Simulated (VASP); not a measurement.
# Which axis? Three views of ZrGeSe

ZrGeSe, tetragonal, space group P4/nmm (No. 129); a = 3.682 Å and c = 8.279 Å. This is the relaxed structure, by PBEsol in VASP.

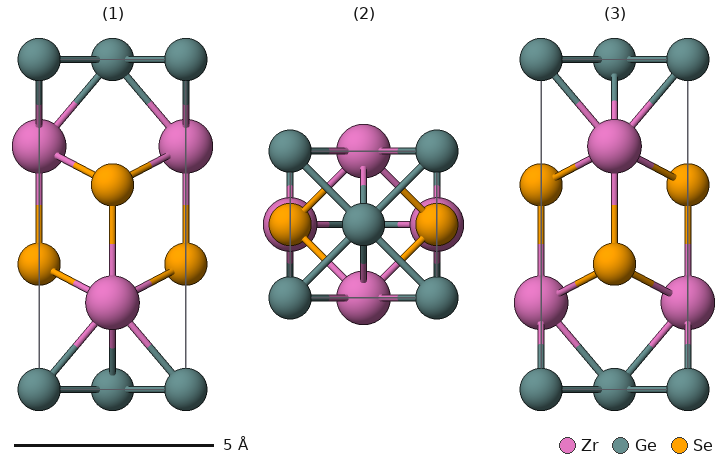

**Which panel looks down c?** Panel (2). Down c the outline of a tetragonal cell is a square, 3.68 Å on a side. The other two show rectangles of 3.68 by 8.28 Å.

Atoms that lie behind one another merge in such a view: the 18 balls drawn show at 12 places down a, 12 places down b and 9 places down c.

The run (VASP, cell relaxation, PBEsol, ZrGeSe, 6 atoms, k-mesh 8×8×4, cutoff 600 eV) took 3.7 min on 8 MPI ranks of AMD EPYC 7R43 (Zen 3), shared host.
